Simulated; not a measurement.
# CdF2: optical spectrum from first principles

What colour and refractive index does CdF2 have at this level of theory?

Main program and level: unnamed code; DFT, PBE, plane-wave PAW, default files, scalar-relativistic, independent-particle optical response without local fields.

### 1. Starting point

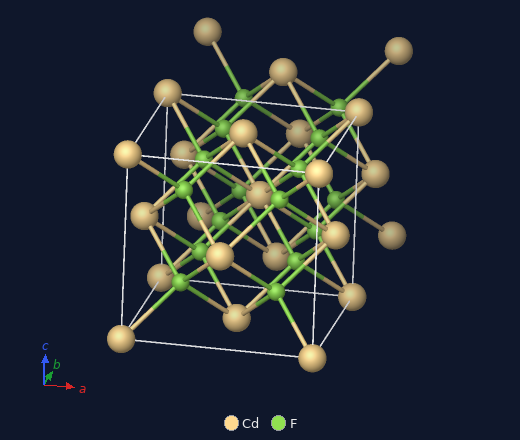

The cell as given, slightly off an axis (cadmium orange, fluorine green). 1×2×1 cells are drawn. This picture shows the conventional cell, with its axes. Some periodic images of atoms are drawn too.

Structure file:

```cif
data_structure
_symmetry_space_group_name_H-M 'Fm-3m'
_symmetry_Int_Tables_number 225
_cell_length_a 5.3880
_cell_length_b 5.3880
_cell_length_c 5.3880
_cell_angle_alpha 90.000
_cell_angle_beta 90.000
_cell_angle_gamma 90.000
_cell_volume 156.42
loop_
_atom_site_label
_atom_site_type_symbol
_atom_site_symmetry_multiplicity
_atom_site_Wyckoff_symbol
_atom_site_fract_x
_atom_site_fract_y
_atom_site_fract_z
_atom_site_occupancy
Cd1 Cd 4 a 0.00000 0.00000 0.00000 1
F1 F 8 c 0.25000 0.25000 0.75000 1
```

### 2. Ground state and bands

First the ground state: is it a metal or has it a gap?

This step: DFT, PBE, plane-wave PAW, default files, scalar-relativistic, ground state.

File input.yaml:

```yaml
crystal:
  lattice:
    - [0.0, 2.694, 2.694]
    - [2.694, 0.0, 2.694]
    - [2.694, 2.694, 0.0]
  atoms:
    - { symbol: Cd, position: [0.0, 0.0, 0.0] }
    - { symbol: F, position: [0.75, 0.75, 0.75] }
    - { symbol: F, position: [0.25, 0.25, 0.25] }
kpoints:
  mp_grid: { grid: [7, 7, 7] }
  band_path:
    path:
      - [[0.0, 0.0, 0.0], [0.5, 0.0, 0.5], [0.5, 0.25, 0.75], [0.375, 0.375, 0.75], [0.0, 0.0, 0.0], [0.5, 0.5, 0.5], [0.625, 0.25, 0.625], [0.5, 0.25, 0.75], [0.5, 0.5, 0.5], [0.375, 0.375, 0.75]]
      - [[0.625, 0.25, 0.625], [0.5, 0.0, 0.5]]
    npoints: 7
scf:
  occupations: { method: fermi_dirac, width: 0.05 }
  n_extra_bands: 7
hamiltonian:
  xc: pbe
  pseudopotentials: { kind: paw }
output:
  forces: true
  stress: true
  populations: true
  write_bands: true
  write_density: true
  write_potential: true
  elf: true
  volumetric_format: npy
```

Started as:

```sh
$ dft run input.yaml --threads 2 --pin off --max-ram 5120MiB --backend cpu --events-out ev --progress --plain --runs-dir out
```

Numbers of over 12 decimals in the logs are rounded to 6 here.

The log of the run:

```text
scf.n_extra_bands = 7 over 17 filled bands (N_el = 34.0): the run solves 24 bands
Engine: dft, x86_64-unknown-linux-gnu
Pseudopotentials: kind: paw
Pseudopotential: Cd, paw, valence charge 20, recommended cutoff 420 eV (normal), Cd.paw
Pseudopotential: F, paw, valence charge 7, recommended cutoff 420 eV (normal), F.paw
Functional definition: PBE
  parameter kappa = 0.804
  parameter beta = 0.066725
  exchange = pbe_x(kappa = kappa, mu = beta*pi^2/3)
  correlation = pbe_c(beta = beta)
Crystal: 3 atoms, lattice volume = 39.104 Å³
Basis set: ecut = 420 eV, 749 PW (Γ), exchange–correlation on 54×54×54 points (8 copies of the dense FFT grid, shifted against one another)
Bands: 24, of which v1, the nominal top of the filled ones, is band 17 counted from 1 (16 counted from 0)
Symmetry: 48 space group operations
Space group: Fm-3m (ITA 225), of the structure as read, at distance tolerance 3.4e-5 Å
k-points: 20 of 343
Non-local potential: Cd, projectors of the file, l = 0: 3, l = 1: 2, l = 2: 2, l = 3: 1
Non-local potential: F, projectors of the file, l = 0: 2, l = 1: 2, l = 2: 1
PAW form: soft (Blöchl's): semilocal exchange-correlation on the pseudo side does not see the compensation charge
PAW one-centre angular grid: Cd, 590 points (default); XC on 64 Gauss nodes
PAW one-centre angular grid: F, 110 points (default); XC on 64 Gauss nodes
Initial density: superposition of atomic densities (neutral atoms: chi_scale 0, normalization atom), corrected by the library's trained network
Initial wavefunctions: pseudopotential atomic-orbital guess
Functional: x = pbe(κ = 0.804, μ = 0.219515), c = pbe(β = 0.066725)
SCF iter   1: F=—  HF=-9872.134659 eV  |F-HF|=—  |Δ(HF+E_count)|=         —  Δρ=5.59e-4  dr2=1.89e-5  ethr=1.77e-3  ⟨swp⟩=5.7  Hψ=2016  notcnv=0  defer=10
preconditioner: auto → none  [insulator: Δε(μ)=3.159 eV  Ē_g=19.931 eV  σ=0.050 eV  W_gap=1.00  n_scr=14 (ndim 8)  ℏωp=30.3 eV  f_vac=0.125  D(μ)=0.00/eV (n_scr^D=0)  ε∞_Penn≈3.3]
SCF iter   2: F=—  HF=-9872.135587 eV  |F-HF|=—  |Δ(HF+E_count)|=   9.28e-4  Δρ=3.03e-4  dr2=1.52e-5  ethr=5.55e-8  ⟨swp⟩=3.0  Hψ=1126  notcnv=0  defer=20
SCF iter   3: F=—  HF=-9872.135641 eV  |F-HF|=—  |Δ(HF+E_count)|=   5.38e-5  Δρ=1.72e-4  dr2=1.48e-6  ethr=4.47e-8  ⟨swp⟩=2.1  Hψ=673  notcnv=0  defer=20
SCF iter   4: F=—  HF=-9872.135678 eV  |F-HF|=—  |Δ(HF+E_count)|=   3.79e-5  Δρ=6.38e-5  dr2=4.57e-7  ethr=4.35e-9  ⟨swp⟩=2.0  Hψ=694  notcnv=0  defer=20
iter 5 did not close the SCF: its close was put off for the readings that it lacked (scf_convergence_deferred on its scf_iter line)
SCF iter   5: F=-9872.135682 eV  HF=-9872.135682 eV  |F-HF|=1.96e-8  |Δ(HF+E_count)|=   3.41e-6  Δρ=1.73e-5  dr2=7.41e-8  ethr=1.34e-9  ⟨swp⟩=2.0  Hψ=692  notcnv=0  defer=20
SCF iter   6: F=-9872.135682 eV  HF=-9872.135682 eV  |F-HF|=6.37e-10  |Δ(HF+E_count)|=   6.37e-8  Δρ=4.52e-6  dr2=4.40e-9  ethr=2.18e-10  ⟨swp⟩=8.8  Hψ=2881  notcnv=0
SCF 1 converged in 6 iterations: F = -9872.135682 eV  dr2 = 4.40e-9
  greatest PAW one-centre occupation: 1.000 electrons in one spin orbital (limit 2), on the Cd atom at site 0 (counted from 0), in its partial waves of l = 1
NSCF: frozen V_eff on 72 k-points
SCF converged after 6 iterations
Free energy (F): -9872.135682 eV
Harris-Foulkes:  -9872.135682 eV  (|F-HF|=6.37e-10)
Internal energy: -9872.135682 eV  (E = F + TS)
E sigma→0 (E₀):  -9872.135682 eV
Fermi energy:    8.066659 eV
--- Per-component energies (eV) ---
  E_band       = -480.600042
  E_kinetic    = 918.929207
  E_local      = -4235.411454  (includes V_loc(G=0)·N_el)
  E_nonlocal   = 184.216662
  E_hartree    = 1877.299288
  E_xc         = -335.365319
  E_vxc        = -424.896792  (∫ρ·V_xc dr)
  E_paw        = -4487.951571  (= ΣΔE_a)
  E_vpaw       = -678.038737  (= ΣTr[D̂ρ^β])
  E_aug_tail   = 0.004137  (compensation charges beyond the density's cutoff)
  E_ewald      = -3793.856633
  E_smearing   = -0.000000  (= −TS)
  E_closure    = 0.000000  (closes the sum)
  Σ components = -9872.135682   (vs F -9872.135682, Δ=0.00e0)
--- Forces (eV/Å), atoms counted from 1 ---
  atom   1  Cd    -0.00000000     0.00000000     0.00000000
  atom   2  F     -0.00000000    -0.00000000     0.00000000
  atom   3  F      0.00000000     0.00000000    -0.00000000
  max |Σ_I F_I| component: 4.63e-18 eV/Å
--- Stress (GPa, compression-positive) ---
        5.456841      -0.000000      -0.000000
       -0.000000       5.456841      -0.000000
       -0.000000       0.000000       5.456841
  P = ⅓ Tr σ = 5.4568 GPa (54.568 kbar)
--- Band table (eV; the first three rows and the last of 20) ---
  k-point 0: bands = [... 13 lower, 5.4665, 5.9461, 5.9461, 5.9461, 9.5444, 19.1451, 19.1451, 19.1451, ... 3 higher]
  k-point 1: bands = [... 13 lower, 5.3315, 5.7885, 5.9605, 5.9605, 10.2789, 18.2685, 19.4429, 19.4429, ... 3 higher]
  k-point 2: bands = [... 13 lower, 4.9840, 5.1225, 6.0045, 6.0045, 11.8352, 16.9434, 20.1726, 20.1726, ... 3 higher]
  k-point 19: bands = [... 13 lower, 4.6166, 5.1452, 5.8960, 6.3848, 14.4419, 17.4847, 17.8002, 19.3496, ... 3 higher]
--- Löwdin populations: 3 sites ---
  site symbol       q [e]
     0     Cd     18.4514
     1      F      7.7066
     2      F      7.7066
  spilling = 0.003979 (of n_electrons = 34.000000)
```

Elapsed: 9.9 s, on 2 threads of Intel Xeon Platinum 8259CL at 2.50GHz (Skylake/Cascade Lake), shared host; peak memory 0.37 GiB.

Numbers from this step:

| Quantity | Value |
| --- | --- |
| free energy | -9872.1357 eV |
| Fermi energy | 8.067 eV |
| gap by band count | 3.160 eV |
| electrons | 34 |
| symmetry operations | 48 |
| pressure | 5.457 GPa |
| gap on the k-mesh | 3.160 eV |
| volume | 39.10 Å³ |
| gap on the path | 3.101 eV |
| least direct gap on the path | 3.598 eV |

There is a gap, 3.10 eV on the path, so no carriers' term is needed. The cell is left with a pressure of 5.5 GPa, as it stands unrelaxed at this level.

The electronic bands at the labelled points (eV, zero at the Fermi level; v1 is the highest filled band, c1 the lowest empty one):

```tsv
point	v4	v3	v2	v1	c1	c2	c3	c4
Γ	-2.60	-2.12	-2.12	-2.12	1.48	11.08	11.08	11.08
X	-4.58	-2.13	-1.71	-1.71	6.41	8.06	10.32	12.65
W	-3.15	-3.15	-2.23	-1.62	6.47	9.88	10.08	10.08
K	-3.94	-2.58	-1.97	-1.82	6.36	9.14	9.52	12.85
Γ	-2.60	-2.12	-2.12	-2.12	1.48	11.08	11.08	11.08
L	-3.46	-3.46	-2.02	-2.02	5.57	7.54	12.88	12.88
U	-3.94	-2.58	-1.97	-1.82	6.36	9.14	9.52	12.85
W	-3.15	-3.15	-2.23	-1.62	6.47	9.88	10.08	10.08
L	-3.46	-3.46	-2.02	-2.02	5.57	7.54	12.88	12.88
K	-3.94	-2.58	-1.97	-1.82	6.36	9.14	9.52	12.85
jump to U	-3.94	-2.58	-1.97	-1.82	6.36	9.14	9.52	12.85
X	-4.58	-2.13	-1.71	-1.71	6.41	8.06	10.32	12.65
```

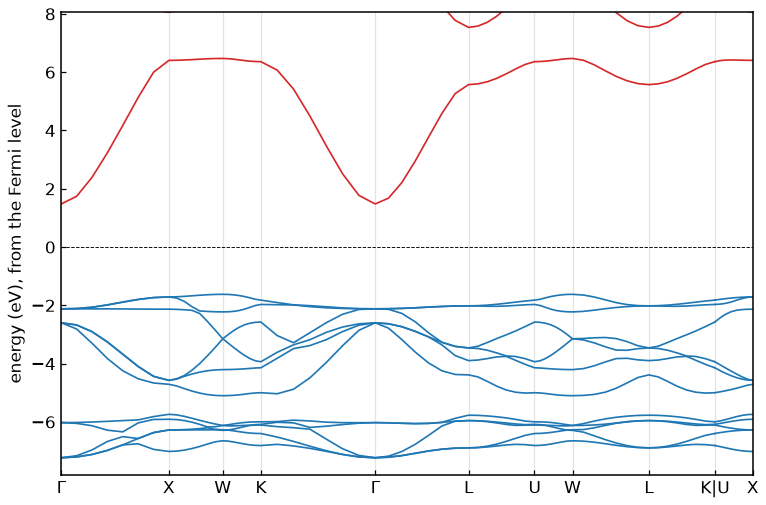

Electronic bands along the path; lines of filled and empty bands in two colours.

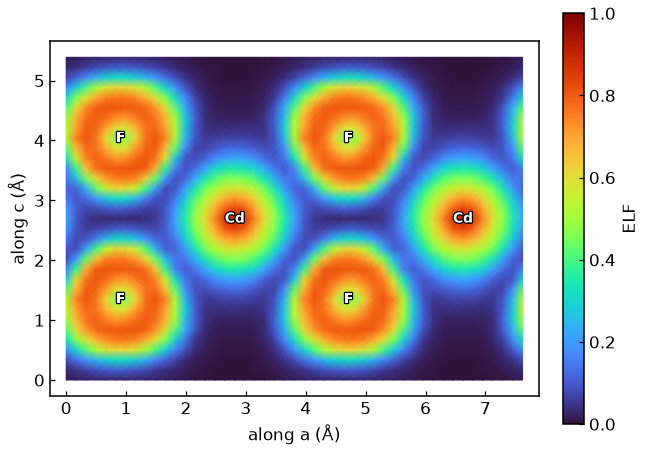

ELF in the ac plane of a cell with a along [110], b along [-110] and c along [001] of the cube at fractional y = 0.000, with atoms of Cd and F within 0.2 Å of it. It is the smooth field of the valence electrons, not physical close to the nuclei. The map starts off the cell's origin, so that atoms lie inside it.

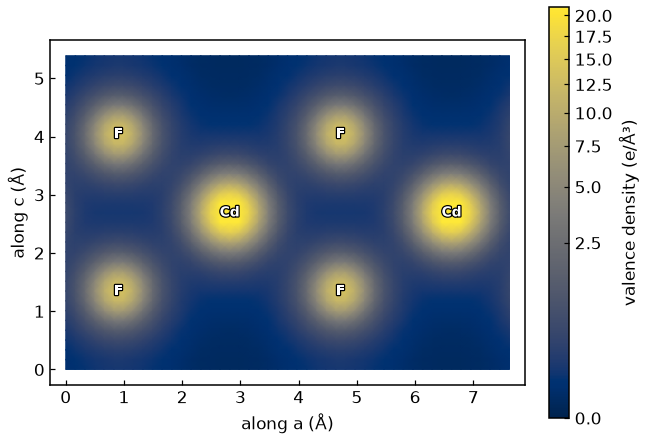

Valence density in the ac plane of a cell with a along [110], b along [-110] and c along [001] of the cube at fractional y = 0.000, with atoms of Cd and F within 0.2 Å of it. It is the smooth field of the valence electrons, not physical close to the nuclei. The map starts off the cell's origin, so that atoms lie inside it. The colour scale is stretched toward low values.

### 3. Spectrum

The spectrum is a sum over vertical transitions between filled and empty bands at the fixed density, so many empty bands are needed.

This step: DFT, PBE, plane-wave PAW, default files, scalar-relativistic, independent-particle optical response without local fields.

input.yaml, the sections that differ from step 2:

```yaml
kpoints:
  mp_grid: { grid: [7, 7, 7] }
scf:
  occupations: { method: fixed }
output:
  optics:
    e_range: [0, 20]
    de: 0.05
    sigma: 0.1
    nscf_kmesh: { grid: [10, 10, 10] }
    bands: auto
# crystal, hamiltonian: as in step 2
```

The log of the run:

```text
[...]
Crystal: 3 atoms, lattice volume = 39.104 Å³
Basis set: ecut = 420 eV, 749 PW (Γ)
Bands: 21, of which v1, the nominal top of the filled ones, is band 17 counted from 1 (16 counted from 0)
Symmetry: 48 space group operations
[...]
k-points: 20 of 343
[...]
SCF iter   1: F=—  HF=-9872.134595 eV  |F-HF|=—  |Δ(HF+E_count)|=         —  Δρ=5.66e-4  dr2=2.02e-5  ethr=1.77e-3  ⟨swp⟩=4.2  Hψ=1511  notcnv=0  defer=29
[...]
SCF iter   8: F=-9872.135558 eV  HF=-9872.135558 eV  |F-HF|=5.46e-12  |Δ(HF+E_count)|=  4.91e-11  Δρ=8.31e-8  dr2=1.70e-12  ethr=1.00e-12  ⟨swp⟩=5.2  Hψ=1292  notcnv=0
SCF 1 converged in 8 iterations: F = -9872.135558 eV  dr2 = 1.70e-12
[...]
NSCF: frozen V_eff on 47 k-points
[...]
output.optics: what the bands over the 71 summed would add to eps1, eps2 and the energy-loss function is held between a lower and an upper bound (4 Lanczos steps). eps1, eps2 and their loss function (loss_summed_bands) are given on every row as the summed bands alone make them. Along an axis, on a row where the two bounds hold the loss function to about 1 % of the greater of itself and 0.5 % of |1/eps|, its cell (loss_completed) is given, with the completed eps1 and eps2 that it is formed of (a cell that is left empty reads nan in the table and null in the record). The two bounds hold it so along every axis on all 401 rows up to 20.000 eV. [rest of the remark cut]
SCF converged after 8 iterations
Free energy (F): -9872.135558 eV
[...]
Internal energy: -9872.135558 eV  (E = F + TS)
E sigma→0 (E₀):  -9872.135558 eV
Fermi energy:    6.384815 eV
[...]
--- Band table (eV; the first three rows and the last of 20) ---
  k-point 0: bands = [... 13 lower, 5.4665, 5.9462, 5.9462, 5.9462, 9.5441, 19.1448, 19.1448, 19.1448]
  k-point 1: bands = [... 13 lower, 5.3315, 5.7886, 5.9605, 5.9605, 10.2786, 18.2683, 19.4426, 19.4426]
  k-point 2: bands = [... 13 lower, 4.9840, 5.1225, 6.0046, 6.0046, 11.8350, 16.9432, 20.1723, 20.1723]
  k-point 19: bands = [... 13 lower, 4.6166, 5.1453, 5.8961, 6.3848, 14.4416, 17.4846, 17.8000, 19.3493]
```

Run time: 31 s. Hardware: 2 threads; peak memory 0.75 GiB.

Read-outs, printed or worked out from the files:

* electronic dielectric constant ε∞, mean over x, y and z (by symmetry where fewer were run): 2.945
* absorption onset, first axis (α over 10⁴ cm⁻¹, or the direct gap if that lies higher): 3.852 eV
* main peak of Im epsilon, first axis: 10.28 eV
* centre of weight of the strongest loss peak in the window: 15.80 eV
* photocurrent from vertical transitions in a film 500 nm thick on a perfect mirror (two passes), AM1.5G, no front reflection, all carriers collected: 0.1167 mA/cm²
* least direct gap on the mesh: 3.598 eV
* bands summed: 71
* spectra valid up to: 66.4909 eV
* program's estimate of the k-sum error in Im epsilon: 0.06 %
* electrons in the f-sum: 24.94

The Im ε, any direction has structure finer than the step of the table below, so its rows give means over 1 eV, whole bins alone (the curve runs from 0 to 20 eV). Peaks (eV: height): 8.9: 1.59, 10.3: 3.28, 12.4: 3.04, 13.7: 2.92, 17.8: 1.46.

The Im ε, any direction by photon energy; means over each step:

```tsv
photon energy (eV)	Im ε, any direction
3	2.1e-5
4	0.328
5	1.09
6	1.29
7	1.33
8	1.16
9	1.23
10	2.27
11	1.45
12	1.77
13	1.82
14	2.67
15	1.85
16	1.13
17	0.866
18	1.15
19	0.802
```

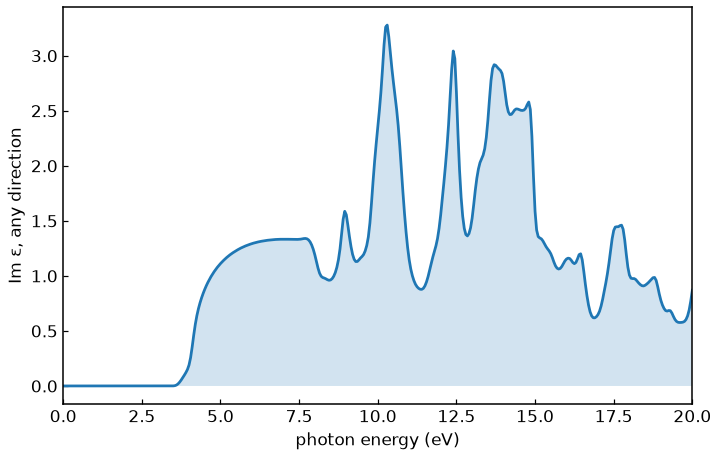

Im ε, any direction against photon energy.

Table of Re ε, any direction by photon energy:

```tsv
photon energy (eV)	Re ε, any direction
0	2.95
2	3.05
4	3.85
6	3.10
8	2.48
10	3.50
12	3.01
14	1.27
16	0.925
18	0.861
20	1.74
```

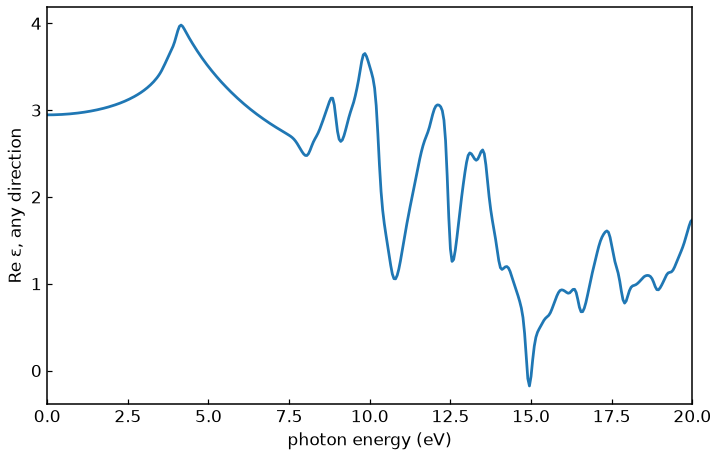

Re ε, any direction, plotted against photon energy.

The loss function −Im 1/ε at q → 0, any direction has structure finer than the step of the table below, so its rows give means over 1 eV, whole bins alone (the curve runs from 0 to 20 eV). Peaks (eV: height): 10.8: 0.429, 12.6: 0.358, 15.1: 0.707, 16.6: 0.703, 17.9: 0.597, 18.9: 0.536.

Loss function −Im 1/ε at q → 0, any direction against energy loss; means over each step:

```tsv
energy loss (eV)	loss function −Im 1/ε at q → 0, any direction
3	1.8e-6
4	0.0214
5	0.0814
6	0.114
7	0.137
8	0.141
9	0.123
10	0.149
11	0.295
12	0.157
13	0.239
14	0.285
15	0.538
16	0.568
17	0.415
18	0.489
19	0.446
```

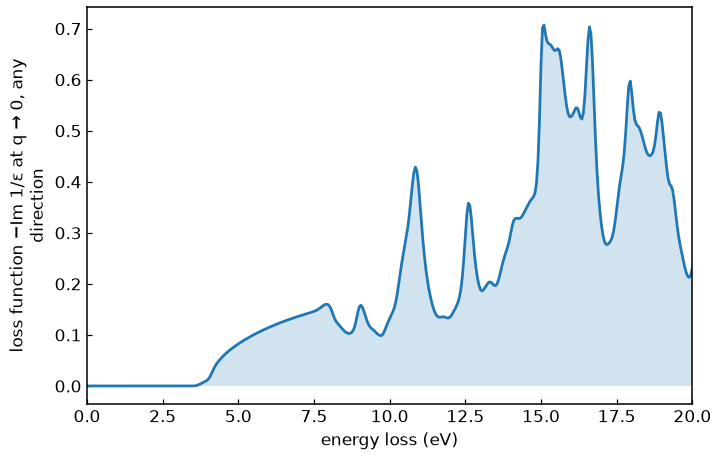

Loss function −Im 1/ε at q → 0, any direction, plotted against energy loss.

The refractive index n and extinction k by photon energy:

```tsv
photon energy (eV)	n	k
0	1.72	0
2	1.75	0
4	1.96	0.0485
6	1.80	0.360
8	1.62	0.368
10	1.96	0.598
12	1.79	0.434
14	1.47	0.943
16	1.10	0.526
18	1.05	0.482
20	1.36	0.321
```

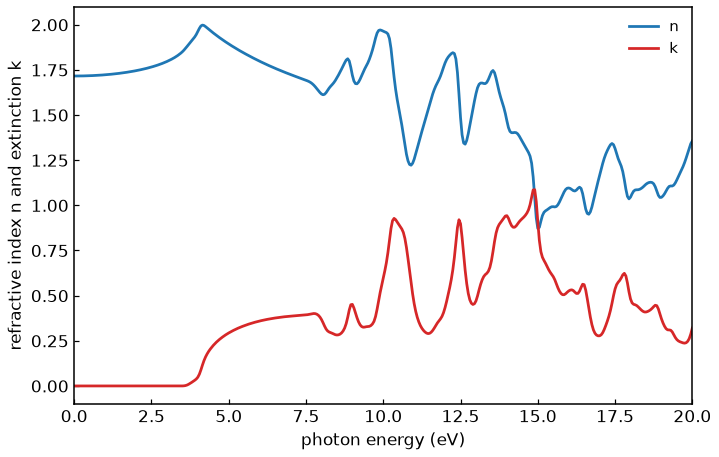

Refractive index n and extinction k, plotted against photon energy.

The reflectivity at normal incidence, any direction has structure finer than the step of the table below, so its rows give means over 1 eV, whole bins alone (the curve runs from 0 to 20 eV). Peaks (eV: height): 4.2: 11.2, 10.3: 17.0, 12.4: 15.9, 14.9: 22.1, 17.8: 8.22.

Table of reflectivity at normal incidence, any direction by photon energy; means over each step:

```tsv
photon energy (eV)	reflectivity at normal incidence, any direction (%)
1	7.06
2	7.39
3	8.17
4	10.4
5	10.5
6	9.63
7	8.90
8	7.74
9	8.86
10	13.7
11	7.86
12	10.7
13	9.80
14	15.0
15	14.9
16	6.39
17	3.96
18	5.85
19	3.25
```

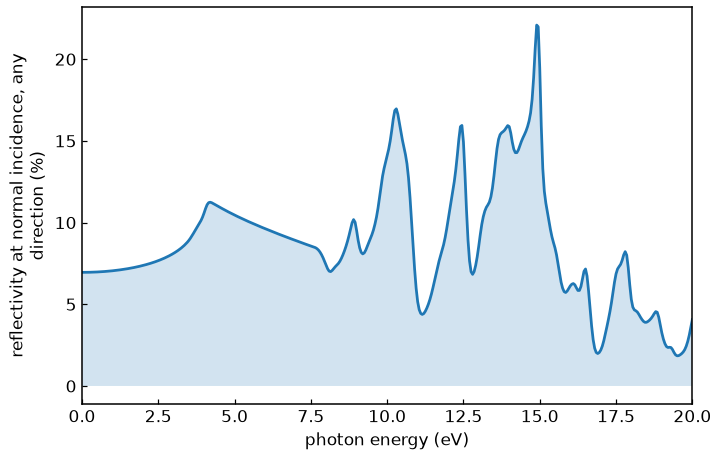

Reflectivity at normal incidence, any direction, plotted against photon energy.

From ε follow the optical constants at some laser and lamp lines:

```tsv
wavelength (nm)	n	k	R (%)	1/α
1550	1.72	0.000	7.0	over 1 mm
1064	1.73	0.000	7.1	over 1 mm
532	1.76	0.000	7.6	over 1 mm
365	1.84	0.000	8.7	over 1 mm
308	1.97	0.057	10.7	431 nm
248	1.89	0.293	10.5	67 nm
193	1.76	0.374	9.3	41 nm
```

Rows near the edge hang on the gap, which this functional as a rule makes too small, and phonon-assisted absorption is left out.

Through 1 µm of it, D65 light comes out colourless (x = 0.313, y = 0.330; 86 % transmitted).

The f-sum over the summed bands holds 24.9 of the cell's 34 electrons outside the frozen cores, 12 of which lie in bands more than 12 eV below the Fermi level, whose transitions come at higher energies. Up to 20 eV the strength has a mean oscillator energy of 11.1 eV, and these transitions give 72 % of ε∞ − 1 along x; the rest comes from higher ones.

[end of part 1 of 2]

[Logs are printed without paths, hosts, clocks, repeated set-up lines and the standing remarks that a program may print on its own settings, such as how far it seeks lower states.]

[Hosts, paths, dates, database ids (printed as entryN), source tags and the programs' standing remarks are cut or masked in the printed files.]
